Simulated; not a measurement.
# Band gap of Mg2Ge (Fm-3m) from density functionals to GW, part 2 of 2

What gap does each level of theory give for Mg2Ge (Fm-3m), and in what time?

Density functionals, hybrids and G0W0, plane waves, PAW. Known limits of the many-body steps: finite bands, screening cutoff and k mesh; no spin-orbit coupling in G0W0; large ε∞ on the G0W0 mesh.

So far. Step 6 (HSE06 on the 4×4×4 mesh): Over mesh and listed points the gap is 0.521 eV, from k = Γ to k = (0.500, 0.000, 0.500). The least direct gap found is 1.756 eV, at k = Γ. HSE06 gives 0.521 eV and PBEsol 0.077 eV. A gap under 0.1 eV (PBEsol) can be one between bands that have crossed; their order was not checked, so no difference is formed. Step 7 (PBE0 on the 4×4×4 mesh): Over mesh and listed points the gap is 1.148 eV, from k = Γ to k = (0.500, 0.000, 0.500).

The database entry behind the starting cell differs from later determinations by our own check (0.1 to 0.3 % short, probably kX units), so it need not match the best structure at ambient conditions.

In doubt: masses and optical values from hybrid runs of this build are listed as unsure (steps 10, 11), which bears on the screening that GW takes from such a start.

**8. DDH-PBE0 on the 4×4×4 mesh**

The input asks for a share of exact exchange of one over the crystal's ε∞, which the program works out first.

This step: DFT, dielectric-dependent PBE0 (fraction 1/eps_inf of PBE), plane waves, PAW; PAW set soft_1.

File input.yaml:

```yaml
crystal:
  lattice:
    - [0.0, 3.189, 3.189]
    - [3.189, 0.0, 3.189]
    - [3.189, 3.189, 0.0]
  atoms:
    - { symbol: Mg, position: [0.25, 0.25, 0.25] }
    - { symbol: Mg, position: [0.75, 0.75, 0.75] }
    - { symbol: Ge, position: [0.0, 0.0, 0.0] }
  host: atoms
kpoints:
  mp_grid: { grid: [4, 4, 4] }
  band_path:
    path:
      - [0.0, 0.0, 0.0]
      - [0.5, 0.0, 0.5]
      - [0.625, 0.25, 0.625]
      - [0.375, 0.375, 0.75]
      - [0.5, 0.5, 0.5]
      - [0.5, 0.25, 0.75]
    npoints: 1
hamiltonian:
  xc:
    exchange: pbe
    correlation: pbe
    exx: { coeff: inverse_dielectric }
  pseudopotentials: { kind: paw, paw: { folder: soft_1 } }
scf:
  occupations: { method: fixed }
  n_extra_bands: 5
output:
  eigenvalues: true
```

Started as:

```bash
$ dft run input.yaml --threads 24 --pin off --max-ram 82944MiB --backend cuda --events-out ev --progress --plain --runs-dir out --devices 1 --max-vram 78GiB
```

Numbers of over 12 decimals in the logs are rounded to 6 here.

The program printed:

```text
[...]
the fraction of exact exchange is that of a crystal of Mg2Ge1
GPUs: using 1 of 1 available (devices: 1).
[...]
a weight of exact exchange comes from the crystal, and the text's number only plans the run
Solving k-mesh 4×4×4 for the fraction of exact exchange
[...]
Fermi energy:    6.788512 eV
[...]
--- Band table (eV; the first three rows and the last of 8) ---
  k-point 0: bands = [... 13 lower, -3.2594, 6.7885, 6.7885, 6.7885, 8.1532, 9.8779, 9.8779, 9.8779, ... 1 higher]
  k-point 1: bands = [... 13 lower, -2.7440, 3.6965, 6.3296, 6.3296, 8.4831, 10.3229, 10.3229, 11.9193, ... 1 higher]
  k-point 2: bands = [... 13 lower, -1.9590, 1.7540, 6.0264, 6.0264, 8.0817, 9.8093, 9.8093, 11.9285, ... 1 higher]
  k-point 7: bands = [... 13 lower, -1.4394, 2.9809, 2.9809, 3.9928, 9.8335, 10.8326, 10.8829, 10.8829, ... 1 higher]
[key lines of the parts left out:]
Free energy (F): -8143.682298 eV
```

Elapsed: 7.2 s, on 1 × NVIDIA GB200 (shared by 2 runs) with 24 threads of Arm Neoverse V2, shared host; peak memory 1.4 GiB; 21 s of CPU time.

This step gave:

```yaml
gap: 0.3533 eV
valence_top_at: Γ
conduction_bottom_at: X
least_direct_gap: 1.365 eV
exact_exchange_fraction: 0.06084
```

Over mesh and listed points the gap is 0.353 eV, from k = Γ to k = (0.500, 0.000, 0.500). The least direct gap found is 1.365 eV, at k = Γ. DDH-PBE0 against PBE0: 0.353 − 1.148 = −0.795 eV, with the same mesh, files and cutoff, and both edges at the same k points.

**9. G0W0@PBE, 4×4×4 mesh, 416 empty bands, screening to 200 eV, PAW set soft_1 files**

G0W0 replaces the xc potential by a self-energy built once from the orbitals of the start. Levels are corrected in the window of bands that the input names, at points of the mesh.

This step: G0W0 on PBE, plane waves, PAW; PAW set soft_1.

File input.yaml:

```yaml
crystal:
  lattice:
    - [0.0, 3.189, 3.189]
    - [3.189, 0.0, 3.189]
    - [3.189, 3.189, 0.0]
  atoms:
    - { symbol: Mg, position: [0.25, 0.25, 0.25] }
    - { symbol: Mg, position: [0.75, 0.75, 0.75] }
    - { symbol: Ge, position: [0.0, 0.0, 0.0] }
kpoints:
  mp_grid: { grid: [4, 4, 4] }
hamiltonian:
  xc: pbe
  pseudopotentials: { kind: paw, paw: { folder: soft_1 } }
scf:
  occupations: { method: fixed }
gw:
  n_empty_bands: 416
  ecut_chi: 200.0
  qp_bands: [v2, c2]
  qp_kpoints: band_edges
  screening: { model: contour_deformation }
```

The program printed:

```text
GPUs: using 1 of 1 available (devices: 1).
[...]
GPU FFT provider: cuFFT
GPU libraries: cuBLAS 13.8.1, cuFFT 12.4.0, cuSOLVER 12.3.2
[...]
Crystal: 3 atoms, lattice volume = 64.862 Å³
Basis set: ecut = 420 eV, 1243 PW (Γ)
Bands: 21, of which v1, the nominal top of the filled ones, is band 17 counted from 1 (16 counted from 0)
Symmetry: 48 space group operations
[...]
k-points: 8 of 64
[...]
1    19     10.1600    -5.7729    -4.2343    -9.9193  0.7469    10.0724    10.0722  root
[...]
6    16      4.9103   -13.1297     1.5945   -10.9302  0.7303     4.2960     4.3053  root
     6    17      4.9103   -13.1297     1.5945   -10.9302  0.7303     4.2960     4.3053  root
     6    18      7.0431    -5.0799    -3.4837    -8.3769  0.7673     6.8556     6.8565  root
     6    19      7.4510    -6.6920    -3.5842   -10.2158  0.7622     7.3906     7.3905  root
[key lines of the parts left out:]
SCF converged after 7 iterations
Free energy (F): -8143.237907 eV
Fermi energy:    6.936928 eV
```

Run time: 3.9 s. Hardware: 1 × NVIDIA GB200 (shared by 2 runs) with 24 threads; peak memory 1.5 GiB.

This step gave:

```yaml
bands_summed: 433
rpa_eps_infinity_on_this_mesh_eigenvalues: 37.81, 37.81, 37.81
plane_waves_in_the_screening_matrix: 411
g0w0_gap_over_the_corrected_points: 0.5186 eV
k_of_the_valence_top: 0, 0, 0
k_of_the_conduction_bottom: 0, -0.5, -0.5
starting_gap_on_the_mesh: 0.1062 eV
z_at_the_valence_top: 0.7537
z_at_the_conduction_bottom: 0.7673
least_direct_g0w0_gap_over_the_corrected_points: 1.604 eV
```

Over 6 of 8 irreducible mesh points the G0W0 gap is 0.519 eV, from k = Γ to k = (0.000, -0.500, -0.500). The PBE gap of this run on the mesh is 0.106 eV. The two states that bound the G0W0 gap lie that far apart at the start, so the correction of the gap is 0.519 − 0.106 = +0.413 eV.

**10. G0W0@HSE06, 4×4×4 mesh, 193 empty bands, screening to 120 eV, PAW set soft_1 files**

This step: G0W0 on HSE06, plane waves, PAW; PAW set soft_1.

Changes to input.yaml since step 9:

```diff
@@ -12,3 +12,3 @@
 hamiltonian:
-  xc: pbe
+  xc: hse06
   pseudopotentials: { kind: paw, paw: { folder: soft_1 } }
@@ -17,4 +17,4 @@
 gw:
-  n_empty_bands: 416
-  ecut_chi: 200.0
+  n_empty_bands: 193
+  ecut_chi: 120
   qp_bands: [v2, c2]
```

The program printed:

```text
GPUs: using 1 of 1 available (devices: 1).
[...]
Crystal: 3 atoms, lattice volume = 64.862 Å³
Basis set: ecut = 420 eV, 1243 PW (Γ)
Bands: 21, of which v1, the nominal top of the filled ones, is band 17 counted from 1 (16 counted from 0)
Symmetry: 48 space group operations
[...]
k-points: 8 of 64
[...]
1    17      6.1550   -13.0832     0.9001   -11.9164  0.7729     5.8875     5.8883  root
     1    18      8.6686    -7.0395    -3.8199   -10.7573  0.7794     8.5666     8.5664  root
     1    19     10.4886    -5.6220    -4.0464    -9.4581  0.7674    10.2788    10.2783  root
[...]
6    16      4.4072   -13.1342     1.5276   -11.3997  0.7530     4.1998     4.2004  root
     6    17      4.4072   -13.1342     1.5276   -11.3997  0.7530     4.1998     4.2004  root
     6    18      7.1597    -4.9365    -3.3896    -8.1581  0.7892     6.9920     6.9917  root
     6    19      7.6639    -6.4883    -3.4889    -9.8672  0.7836     7.5540     7.5538  root
```

Run time: 6.9 s. Hardware: 1 × NVIDIA GB200 (shared by 2 runs) with 24 threads; peak memory 1.3 GiB.

This step gave:

```yaml
bands_summed: 210
rpa_eps_infinity_on_this_mesh_eigenvalues: 20.61, 20.61, 20.61
plane_waves_in_the_screening_matrix: 181
g0w0_gap_over_the_corrected_points: 0.6356 eV
k_of_the_valence_top: 0, 0, 0
k_of_the_conduction_bottom: 0, -0.5, -0.5
starting_gap_on_the_mesh: 0.5213 eV
z_at_the_valence_top: 0.7766
z_at_the_conduction_bottom: 0.7892
least_direct_g0w0_gap_over_the_corrected_points: 1.965 eV
```

Over 6 of 8 irreducible mesh points the G0W0 gap is 0.636 eV, from k = Γ to k = (0.000, -0.500, -0.500). The HSE06 gap of this run on the mesh is 0.521 eV. The two states that bound the G0W0 gap lie that far apart at the start, so the correction of the gap is 0.636 − 0.521 = +0.115 eV. G0W0@HSE06 against G0W0@PBE with 210 bands (a further run, in the table below): 0.636 − 0.456 = +0.180 eV, with the same mesh, files and cutoffs, and both edges at the same k points.

**11. G0W0@PBE0, 4×4×4 mesh, 193 empty bands, screening to 120 eV, PAW set soft_1 files**

This step: G0W0 on PBE0, plane waves, PAW; PAW set soft_1.

Changes to input.yaml since step 10:

```diff
@@ -12,3 +12,3 @@
 hamiltonian:
-  xc: hse06
+  xc: pbe0
   pseudopotentials: { kind: paw, paw: { folder: soft_1 } }
```

The program printed:

```text
GPUs: using 1 of 1 available (devices: 1).
[...]
Crystal: 3 atoms, lattice volume = 64.862 Å³
Basis set: ecut = 420 eV, 1243 PW (Γ)
Bands: 21, of which v1, the nominal top of the filled ones, is band 17 counted from 1 (16 counted from 0)
Symmetry: 48 space group operations
[...]
k-points: 8 of 64
[...]
1    17      5.8209   -13.1003     0.8381   -12.2548  0.7892     5.8135     5.8135  root
     1    18      8.9869    -7.0338    -3.7333   -10.4442  0.7951     8.6650     8.6640  root
     1    19     10.8294    -5.6105    -3.9299    -9.1071  0.7816    10.3984    10.3961  root
[...]
6    16      4.0309   -13.1385     1.4265   -11.7723  0.7716     4.0911     4.0912  root
     6    17      4.0309   -13.1385     1.4265   -11.7723  0.7716     4.0911     4.0912  root
     6    18      7.4562    -4.9290    -3.3162    -7.8588  0.8044     7.0711     7.0698  root
     6    19      7.9860    -6.4731    -3.4152    -9.5398  0.7989     7.6386     7.6375  root
```

Run time: 7.4 s. Hardware: 1 × NVIDIA GB200 (shared by 2 runs) with 24 threads; peak memory 1.2 GiB.

Numbers from this step:

- bands summed: 210
- RPA ε∞ on this mesh (eigenvalues): 15.71, 15.71, 15.71
- plane waves in the screening matrix: 181
- G0W0 gap over the corrected points: 0.7832 eV
- k of the valence top: 0, 0, 0
- k of the conduction bottom: 0, -0.5, -0.5
- starting gap on the mesh: 1.148 eV
- Z at the valence top: 0.7925
- Z at the conduction bottom: 0.8044
- least direct G0W0 gap over the corrected points: 2.131 eV

Over 6 of 8 irreducible mesh points the G0W0 gap is 0.783 eV, from k = Γ to k = (0.000, -0.500, -0.500). The PBE0 gap of this run on the mesh is 1.148 eV. The two states that bound the G0W0 gap lie that far apart at the start, so the correction of the gap is 0.783 − 1.148 = −0.365 eV. G0W0@PBE0 against G0W0@HSE06 with 210 bands: 0.783 − 0.636 = +0.147 eV, with the same mesh, files and cutoffs, and both edges at the same k points. The program's warnings for this run: coarse exchange mesh.

**12. Gap and time by level**

Each gap is the least one over the points named; times are wall times on shared hosts, not benchmarks. A G0W0 time includes the run's own self-consistent start. Runs with listed points see these and the mesh alone, so an edge that moves elsewhere is missed. Rows marked * are further runs, not shown as steps, whose inputs differ from the G0W0 step on the same start in the columns given; solver thresholds can differ too. Symmetry makes (0.500, 0.000, 0.500) and (0.000, -0.500, -0.500) one point.

```
     level   mesh       files, cutoff  bands summed, screening                          points  gap (eV)  valence top        conduction bottom  least direct gap (eV)   time
       LDA  6×6×6  soft_1 PAW, 420 eV                        -          mesh and listed points     0.128            Γ    (0.500, 0.000, 0.500)                  0.908  1.4 s
    PBEsol  6×6×6  soft_1 PAW, 420 eV                        -          mesh and listed points     0.077            Γ    (0.500, 0.000, 0.500)                  0.994  1.4 s
       PBE  6×6×6  soft_1 PAW, 420 eV                        -                   mesh and path     0.139            Γ    (0.500, 0.000, 0.500)                  1.057  1.3 s
   PBE+SOC  6×6×6  soft_1 PAW, 420 eV                        -          mesh and listed points     0.076            Γ    (0.500, 0.000, 0.500)                  0.994  2.3 s
     HSE06  4×4×4  soft_1 PAW, 420 eV                        -          mesh and listed points     0.521            Γ    (0.500, 0.000, 0.500)                  1.756  3.7 s
      PBE0  4×4×4  soft_1 PAW, 420 eV                        -          mesh and listed points     1.148            Γ    (0.500, 0.000, 0.500)                  2.385  3.5 s
  DDH-PBE0  4×4×4  soft_1 PAW, 420 eV                        -          mesh and listed points     0.353            Γ    (0.500, 0.000, 0.500)                  1.365  7.2 s
 G0W0@PBE*  4×4×4  soft_1 PAW, 420 eV                85, 60 eV  6 of 8 irreducible mesh points     0.289            Γ  (0.000, -0.500, -0.500)                  1.663  2.4 s
 G0W0@PBE*  4×4×4  soft_1 PAW, 420 eV              210, 120 eV  6 of 8 irreducible mesh points     0.456            Γ  (0.000, -0.500, -0.500)                  1.665  2.6 s
  G0W0@PBE  4×4×4  soft_1 PAW, 420 eV              433, 200 eV  6 of 8 irreducible mesh points     0.519            Γ  (0.000, -0.500, -0.500)                  1.604  3.9 s
G0W0@HSE06  4×4×4  soft_1 PAW, 420 eV              210, 120 eV  6 of 8 irreducible mesh points     0.636            Γ  (0.000, -0.500, -0.500)                  1.965  6.9 s
 G0W0@PBE0  4×4×4  soft_1 PAW, 420 eV              210, 120 eV  6 of 8 irreducible mesh points     0.783            Γ  (0.000, -0.500, -0.500)                  2.131  7.4 s
```

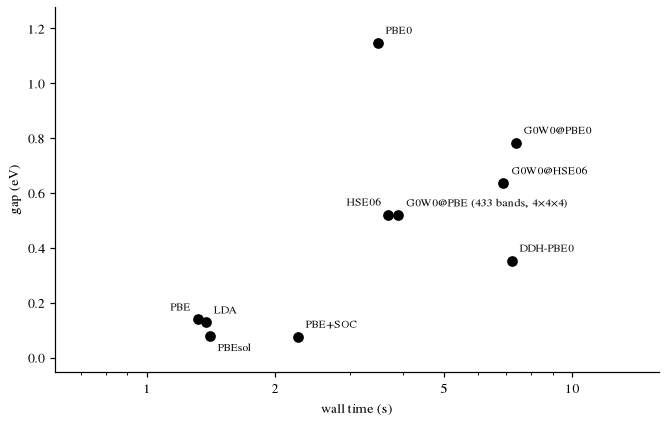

Gap against wall time for the runs shown as steps.

**13. What came out**

```yaml
lda_over_mesh_and_listed_points: 0.128 eV
pbesol_over_mesh_and_listed_points: 0.077 eV
pbe_over_mesh_and_path: 0.139 eV
pbe_soc_over_mesh_and_listed_points: 0.076 eV
hse06_over_mesh_and_listed_points: 0.521 eV
pbe0_over_mesh_and_listed_points: 1.148 eV
ddh_pbe0_over_mesh_and_listed_points: 0.353 eV
g0w0_pbe_433_bands_4x4x4_over_6_of_8_irreducible_mesh_points: 0.519 eV
g0w0_hse06_over_6_of_8_irreducible_mesh_points: 0.636 eV
g0w0_pbe0_over_6_of_8_irreducible_mesh_points: 0.783 eV
known_limits: finite bands, screening cutoff and k mesh; no spin-orbit coupling in G0W0; large ε∞ on the G0W0 mesh
```

In words: The rows run from 0.076 eV (PBE+SOC) to 1.148 eV (PBE0). They differ in mesh, bands and screening cutoff of G0W0 and the points over which the gap was sought as well as in level, so only pairs that share these are like for like. PBE+SOC against PBE: 0.076 − 0.139 = −0.063 eV, with the same mesh, set of files (read in its fully relativistic form for the spin-orbit run) and cutoff, and both edges at the same k points. The spin-orbit run sees mesh and listed points alone, so its gap is an upper bound: the coupling can move an edge off these points, and the change over the zone, its sign included where it is small, is not known. The order of the bands was not checked, so with a gap cut this far they may have crossed. PBE0 against HSE06: 1.148 − 0.521 = +0.627 eV, with the same mesh, files and cutoff, and both edges at the same k points. DDH-PBE0 against PBE0: 0.353 − 1.148 = −0.795 eV, with the same mesh, files and cutoff, and both edges at the same k points. G0W0@HSE06 against G0W0@PBE with 210 bands: 0.636 − 0.456 = +0.180 eV, with the same mesh, files and cutoffs, and both edges at the same k points. G0W0@PBE0 against G0W0@HSE06 with 210 bands: 0.783 − 0.636 = +0.147 eV, with the same mesh, files and cutoffs, and both edges at the same k points. The dielectric-dependent hybrid took 0.061 of exact exchange, against 0.25 in PBE0. G0W0@PBE (433 bands, 4×4×4) moves the gap of its own start on the mesh by 0.519 − 0.106 = +0.413 eV, between the same two levels. Both edges that PBE shows over mesh and path lie at k points where levels were corrected. Levels at other points were not corrected, so a lower G0W0 gap elsewhere in the zone is not ruled out. G0W0@HSE06 moves the gap of its own start on the mesh by 0.636 − 0.521 = +0.115 eV, between the same two levels. Both edges that HSE06 shows over mesh and listed points lie at k points where levels were corrected. Levels at other points were not corrected, so a lower G0W0 gap elsewhere in the zone is not ruled out. G0W0@PBE0 moves the gap of its own start on the mesh by 0.783 − 1.148 = −0.365 eV, between the same two levels. Both edges that PBE0 shows over mesh and listed points lie at k points where levels were corrected. Levels at other points were not corrected, so a lower G0W0 gap elsewhere in the zone is not ruled out. What spin-orbit coupling does to the G0W0 levels was not computed, so no sum with the G0W0 gap is formed. For G0W0@PBE: from 85 bands and 60 eV to 433 bands and 200 eV the gap moves by 0.519 − 0.289 = +0.230 eV (rung by rung 0.289, 0.456, 0.519 eV); bands and screening cutoff rise together, so their parts are not told apart. A line in one over the bands through the two highest rungs gives 0.519 + (0.519 − 0.456) × 210 / (433 − 210) = 0.578 eV, and through the pair below 0.456 + (0.456 − 0.289) × 85 / (210 − 85) = 0.570 eV. The two agree within 0.03 eV and the same two states bound the gap in each rung, so 0.578 eV is taken as an estimate of the limit on this mesh. The other G0W0 rows are shown at one basis each (210 bands), so their distance from the limit is not known here. For G0W0@PBE0: the program's warnings for this run: coarse exchange mesh. The G0W0 runs are scalar-relativistic. The largest eigenvalue of the RPA ε∞ is large: 38 in G0W0@PBE (4×4×4, 433 bands), 38 in G0W0@PBE (4×4×4, 85 bands) and 38 in G0W0@PBE (4×4×4, 210 bands). A perturbation-theory run of this series on PBE, not shown as a step (6×6×6 (response on 512 points) mesh, soft_1 PAW), gives 16.4, so a mesh with so large a value overstates the long-range screening, which bears on the G0W0 gap by an amount not known here. No pair of G0W0 runs that differ in the mesh alone is shown (4×4×4 is a supercell whose nearest images lie 18 Å apart), so the error from the mesh is not known here. G0W0@PBE runs of this series with other atomic data on the same mesh, not shown as steps, give 0.459 eV (hard PAW, 820 eV, 210 bands, screening to 120 eV; the table's row with the same empty bands and screening cutoff has 0.456 eV); where bands and cutoffs differ too, the part of the files is not isolated.

[Paths, hosts, dates, memory and timing lines, banners, echoed tables and standing remarks are left out of the program output.]

[Logs are printed without paths, hosts, clocks, repeated set-up lines and the standing remarks that a program may print on its own settings, such as how far it seeks lower states.]

[Runs of the session that timed out or met a known fault of the program may be left out.]

[Cells called generated may have been cut or substituted from an entry of the Crystallography Open Database or the Materials Project.]

[Hosts, paths, dates, database ids (printed as entryN), source tags and the programs' standing remarks are cut or masked in the printed files.]

[Where an RPA ε∞ is given, it is that of the G0W0 mesh and is not shown converged in it. Names of k-points follow the symmetry that the program found, which can be lower than the space group named. Band edges on a path are those of the sampled points; other points can move an edge, and change direct to indirect where valleys lie close.]

[Hybrid gaps are those of their k-mesh and are not shown converged in it.]
